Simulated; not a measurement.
**TaH5O5: single points with varied inputs**

How do the results and run time of TaH5O5 respond when the settings are drawn wide?

Computed with an electronic-structure code, Gaussian basis. Level: the settings change from run to run.

## 1. The relaxed structure

An earlier PBE0-D4 in a triple-zeta def2 set relaxation fixed the geometry. Ta takes a core potential in def2 sets; no spin-orbit term is included.

11 atoms, charge 0, spin multiplicity 1.

Atoms are counted from 1 here; the program's logs count them from 0.

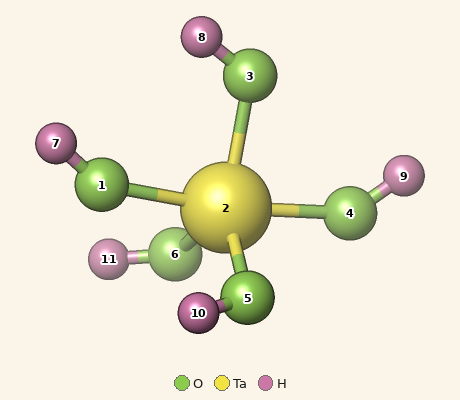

The geometry (oxygen green, tantalum yellow, hydrogen pink); atoms are numbered from 1 in the order of the file.

Geometry (Å):

```csv
atom,x (Å),y (Å),z (Å)
O1,0.8678,-0.6219,-1.2948
Ta2,-0.1811,0.1839,0.1189
O3,0.5701,-1.1592,1.3057
O4,-1.1065,0.7994,1.6452
O5,0.6812,1.8680,-0.1762
O6,-1.7895,-0.1278,-0.8721
H7,1.4913,-1.2756,-1.5958
H8,1.1856,-1.8015,0.9520
H9,-1.2252,0.6274,2.5763
H10,1.3160,1.9619,-0.8889
H11,-1.7445,-0.5117,-1.7497
```

## 2. revPBE/def2-TZVPP

File in.yaml:

```yaml
crystal:
  periodic: [false, false, false]
  atoms:
    - {symbol: O, position_ang: [0.867779, -0.621851, -1.294771]}
    - {symbol: Ta, position_ang: [-0.181058, 0.183890, 0.118873]}
    - {symbol: O, position_ang: [0.570062, -1.159153, 1.305702]}
    - {symbol: O, position_ang: [-1.106519, 0.799424, 1.645185]}
    - {symbol: O, position_ang: [0.681213, 1.868040, -0.176208]}
    - {symbol: O, position_ang: [-1.789453, -0.127850, -0.872095]}
    - {symbol: H, position_ang: [1.491331, -1.275605, -1.595785]}
    - {symbol: H, position_ang: [1.185648, -1.801481, 0.951957]}
    - {symbol: H, position_ang: [-1.225159, 0.627385, 2.576343]}
    - {symbol: H, position_ang: [1.315974, 1.961904, -0.888864]}
    - {symbol: H, position_ang: [-1.744518, -0.511702, -1.749737]}
basis:
  gaussian: {orbitals: def2-TZVPP}
hamiltonian: {xc: {name: revPBE}}
output: {forces: true}
```

Run with:

```bash
$ dft run in.yaml --threads 2 --pin off --events-out ev --progress --plain --max-ram 31744MiB --backend cuda --devices 0, --max-vram 18GiB
```

Output:

```text
Functional definition: revPBE
  name "revPBE"
  cite "Zhang & Yang, Phys. Rev. Lett. 80, 890 (1998) doi:10.1103/PhysRevLett.80.890"
  cite "Perdew, Burke & Ernzerhof, Phys. Rev. Lett. 77, 3865 (1996) doi:10.1103/PhysRevLett.77.3865"
  parameter kappa = 1.245
  parameter beta = 0.06672455060314922
  exchange = pbe_x(kappa = kappa, mu = beta*pi^2/3)
  correlation = pbe_c(beta = beta)
1387 factors; their error is unknown
mean field evaluation 1: about -11848.6151 eV, gradient 1.4e2 eV
mean field evaluation 2: about -11613.1974 eV, gradient 3.6e2 eV
mean field evaluation 4: about -11876.0488 eV, gradient 4.1e1 eV
mean field evaluation 8: about -11878.9857 eV, gradient 9.3e-1 eV
mean field evaluation 16: about -11878.9763 eV, gradient 1.3e-3 eV
mean field -11878.97626348 eV, -436.5443258236 hartree, gradient 3.5e-5 eV, S^2 0.000000; 0 other end points of the search recorded, 0 dependent functions left out
the calculation of the forces begins
reference -11878.97631989 eV, -436.5443278965 hartree; 29, 29 occupied and 252, 252 virtual orbitals, 1387 factors
Total energy: -11878.97631989 eV, -436.5443278965 hartree
Atom 0 at     0.867779    -0.621851    -1.294771 Å, force     0.027136     0.077282    -0.335732 eV/Å
Atom 1 at    -0.181058     0.183890     0.118873 Å, force     0.102931    -0.069112    -0.173485 eV/Å
Atom 2 at     0.570062    -1.159153     1.305702 Å, force    -0.054528    -0.144497     0.614027 eV/Å
Atom 3 at    -1.106519     0.799424     1.645185 Å, force    -0.322726     0.337552     0.173535 eV/Å
Atom 4 at     0.681213     1.868040    -0.176208 Å, force     0.014551     0.603603     0.240116 eV/Å
Atom 5 at    -1.789453    -0.127850    -0.872095 Å, force    -0.643034     0.072936     0.054096 eV/Å
Atom 6 at     1.491331    -1.275605    -1.595785 Å, force     0.324961    -0.350687    -0.129412 eV/Å
Atom 7 at     1.185648    -1.801481     0.951957 Å, force     0.303469    -0.314318    -0.180623 eV/Å
Atom 8 at    -1.225159     0.627385     2.576343 Å, force    -0.060818    -0.084849     0.467521 eV/Å
Atom 9 at     1.315974     1.961904    -0.888864 Å, force     0.296246     0.051185    -0.325326 eV/Å
Atom 10 at    -1.744518    -0.511702    -1.749737 Å, force     0.011811    -0.179096    -0.404717 eV/Å
Dipole moment:     0.436102    -0.419866    -0.336506 e Å
```

Wall time 1.9 s (1 × H100 (card shared with other runs) with 2 threads of AMD EPYC 7R13, shared host); peak host memory 0.84 GiB.

Largest force 0.650 eV/Å, dipole 3.33 D.

## 3. SVWN5/def2-TZVP

in.yaml, as its differences from that of step 2:

```diff
@@ -15,4 +15,4 @@
 basis:
-  gaussian: {orbitals: def2-TZVPP}
-hamiltonian: {xc: {name: revPBE}}
+  gaussian: {orbitals: def2-TZVP}
+hamiltonian: {xc: {name: SVWN5}}
 output: {forces: true}
```

Run with:

```bash
$ dft run in.yaml --threads 2 --pin off --events-out ev --progress --plain --max-ram 31744MiB --backend cpu
```

Output:

```text
Functional definition: SVWN5
  name "SVWN5"
  cite "Dirac, Proc. Camb. Phil. Soc. 26, 376 (1930) doi:10.1017/S0305004100016108"
  cite "Slater, Phys. Rev. 81, 385 (1951) doi:10.1103/PhysRev.81.385"
  cite "Vosko, Wilk & Nusair, Can. J. Phys. 58, 1200 (1980) doi:10.1139/p80-159"
  exchange = slater_x
  correlation = vwn5_c
1312 factors; their error is unknown
mean field evaluation 1: about -11773.7849 eV, gradient 1.4e2 eV
mean field evaluation 2: about -11532.6103 eV, gradient 3.6e2 eV
mean field evaluation 4: about -11801.6215 eV, gradient 4.4e1 eV
mean field evaluation 8: about -11804.9121 eV, gradient 9.6e-1 eV
mean field evaluation 16: about -11804.8980 eV, gradient 1.2e-3 eV
mean field -11804.89797114 eV, -433.8219987922 hartree, gradient 4.0e-5 eV, S^2 0.000000; 0 other end points of the search recorded, 0 dependent functions left out
the calculation of the forces begins
reference -11804.89801083 eV, -433.8220002506 hartree; 29, 29 occupied and 196, 196 virtual orbitals, 1312 factors
Total energy: -11804.89801083 eV, -433.8220002506 hartree
Atom 0 at     0.867779    -0.621851    -1.294771 Å, force    -0.503805     0.490569     0.360487 eV/Å
Atom 1 at    -0.181058     0.183890     0.118873 Å, force    -0.034380     0.056727    -0.046602 eV/Å
Atom 2 at     0.570062    -1.159153     1.305702 Å, force    -0.474708     0.525914     0.185260 eV/Å
Atom 3 at    -1.106519     0.799424     1.645185 Å, force     0.168930     0.036190    -0.712489 eV/Å
Atom 4 at     0.681213     1.868040    -0.176208 Å, force    -0.466136    -0.155474     0.492816 eV/Å
Atom 5 at    -1.789453    -0.127850    -0.872095 Å, force     0.057819     0.268400     0.639214 eV/Å
Atom 6 at     1.491331    -1.275605    -1.595785 Å, force     0.453260    -0.466016    -0.248841 eV/Å
Atom 7 at     1.185648    -1.801481     0.951957 Å, force     0.433793    -0.451157    -0.253631 eV/Å
Atom 8 at    -1.225159     0.627385     2.576343 Å, force    -0.105583    -0.103008     0.681474 eV/Å
Atom 9 at     1.315974     1.961904    -0.888864 Å, force     0.441107     0.065510    -0.491334 eV/Å
Atom 10 at    -1.744518    -0.511702    -1.749737 Å, force     0.029703    -0.267657    -0.606356 eV/Å
Dipole moment:     0.483159    -0.466628    -0.368471 e Å
```

Wall time 2.3 s (2 threads of AMD EPYC 7R13, shared host).

Largest force 0.790 eV/Å, dipole 3.68 D.

## 4. PBE/def2-SVPD

Options: charge +1, multiplicity 2, restricted open-shell orbitals, relativity set to scalar.

in.yaml, as its differences from that of step 3:

```diff
@@ -15,4 +15,6 @@
 basis:
-  gaussian: {orbitals: def2-TZVP}
-hamiltonian: {xc: {name: SVWN5}}
+  gaussian: {orbitals: def2-SVPD}
+total_charge: 1
+magnetization: {spin_polarized: false, initial_magnetization: 1}
+hamiltonian: {xc: {name: PBE}, pseudopotentials: {relativity: scalar}}
 output: {forces: true}
```

The command is unchanged.

Output:

```text
Functional definition: PBE
  name "PBE"
  cite "Perdew, Burke & Ernzerhof, Phys. Rev. Lett. 77, 3865 (1996) doi:10.1103/PhysRevLett.77.3865"
  parent pbe
  parameter kappa = 0.804
  parameter beta = 0.06672455060314922
  exchange = pbe_x(kappa = kappa, mu = beta*pi^2/3)
  correlation = pbe_c(beta = beta)
1561 factors; their error is unknown
mean field evaluation 1: about -11818.4983 eV, gradient 1.4e2 eV
mean field evaluation 2: about -11538.8477 eV, gradient 3.6e2 eV
mean field evaluation 4: about -11844.1149 eV, gradient 7.4e1 eV
mean field evaluation 8: about -11853.3476 eV, gradient 2.7e1 eV
mean field evaluation 16: about -11855.4460 eV, gradient 3.3e0 eV
mean field evaluation 32: about -11855.4202 eV, gradient 3.5e-2 eV
mean field evaluation 64: about -11853.7308 eV, gradient 1.3e1 eV
mean field evaluation 96: about -11855.3285 eV, gradient 5.5e-1 eV
mean field evaluation 128: about -11855.4111 eV, gradient 1.2e0 eV
mean field -11855.42020897 eV, -435.6786567872 hartree, gradient 3.3e-9 eV, S^2 0.750000; 10 other end points of the search recorded, 0 dependent functions left out
the calculation of the forces begins
reference -11855.42027090 eV, -435.6786590631 hartree; 29, 28 occupied and 161, 162 virtual orbitals, 1561 factors
Total energy: -11855.42027090 eV, -435.6786590631 hartree
Relativity: scalar
Atom 0 at     0.867779    -0.621851    -1.294771 Å, force    -0.139375     0.033217     0.391807 eV/Å
Atom 1 at    -0.181058     0.183890     0.118873 Å, force    -1.245593     1.229975     0.964280 eV/Å
Atom 2 at     0.570062    -1.159153     1.305702 Å, force    -0.190548     0.378223    -0.461667 eV/Å
Atom 3 at    -1.106519     0.799424     1.645185 Å, force     0.196081    -0.061141    -0.520494 eV/Å
Atom 4 at     0.681213     1.868040    -0.176208 Å, force    -0.570645    -0.132766     0.174004 eV/Å
Atom 5 at    -1.789453    -0.127850    -0.872095 Å, force     0.121016     0.451340     0.382058 eV/Å
Atom 6 at     1.491331    -1.275605    -1.595785 Å, force     0.783597    -0.730172    -0.636751 eV/Å
Atom 7 at     1.185648    -1.801481     0.951957 Å, force     0.838371    -1.110765     0.214605 eV/Å
Atom 8 at    -1.225159     0.627385     2.576343 Å, force    -0.307835    -0.009737     1.140711 eV/Å
Atom 9 at     1.315974     1.961904    -0.888864 Å, force     0.850747     0.460822    -0.656465 eV/Å
Atom 10 at    -1.744518    -0.511702    -1.749737 Å, force    -0.335817    -0.508996    -0.992089 eV/Å
Dipole moment:     0.569780    -0.580258    -0.346785 e Å
```

It took 56 s on 2 threads of AMD EPYC 7R13, shared host; peak memory 0.7 GiB.

Largest force 1.999 eV/Å.

## 5. B2PLYP/def2-SVP

Options: charge +1, multiplicity 2, the search for lower states set to light.

in.yaml, as its differences from that of step 4:

```diff
@@ -15,6 +15,6 @@
 basis:
-  gaussian: {orbitals: def2-SVPD}
+  gaussian: {orbitals: def2-SVP}
 total_charge: 1
-magnetization: {spin_polarized: false, initial_magnetization: 1}
-hamiltonian: {xc: {name: PBE}, pseudopotentials: {relativity: scalar}}
-output: {forces: true}
+magnetization: {spin_polarized: true, initial_magnetization: 1}
+hamiltonian: {xc: {name: B2PLYP}}
+scf: {lower_state_search: light}
```

The command is unchanged.

Output:

```text
Functional definition: B2PLYP
  name "B2PLYP"
  cite "Grimme, J. Chem. Phys. 124, 034108 (2006) doi:10.1063/1.2148954"
  cite "Becke, Phys. Rev. A 38, 3098 (1988) doi:10.1103/PhysRevA.38.3098"
  cite "Lee, Yang & Parr, Phys. Rev. B 37, 785 (1988) doi:10.1103/PhysRevB.37.785"
  parameter a = 0.53
  parameter c = 0.27
  exchange = (1 - a)*b88_x + a*exact_x
  correlation = (1 - c)*lyp_c + c*(mp2_os + mp2_ss)
1223 factors; integrals over basis functions are off by at most 9.1e-4 eV
mean field evaluation 1: about -11813.0593 eV, gradient 7.4e1 eV
mean field evaluation 2: about -11813.1628 eV, gradient 7.3e1 eV
mean field evaluation 4: about -11830.2014 eV, gradient 2.2e1 eV
mean field evaluation 8: about -11832.2360 eV, gradient 5.2e-1 eV
mean field evaluation 16: about -11832.3009 eV, gradient 7.5e-2 eV
mean field evaluation 32: about -11832.3013 eV, gradient 2.0e-3 eV
mean field evaluation 64: about -11832.3008 eV, gradient 1.9e-2 eV
mean field -11832.30133116 eV, -434.8290536982 hartree, gradient 2.0e-6 eV, S^2 0.786199; 6 other end points of the search recorded, 0 dependent functions left out
5 core orbitals not correlated: weight in the atoms' cores, before any rotation towards them, 1.000 or more for the frozen orbitals, at most 0.000 for the correlated occupied ones
reference -11832.30152290 eV, -434.8290607445 hartree; 24, 23 occupied and 98, 99 virtual orbitals, 1223 factors
second order -42.71798419 eV of doubles, -0.00000000 eV of singles
Total energy: -11843.83537863 eV, -435.2529221247 hartree
```

It took 27 s on 2 threads of AMD EPYC 7R13, shared host.

⟨S²⟩ 0.786.

(Continued in part 2 of 2.)
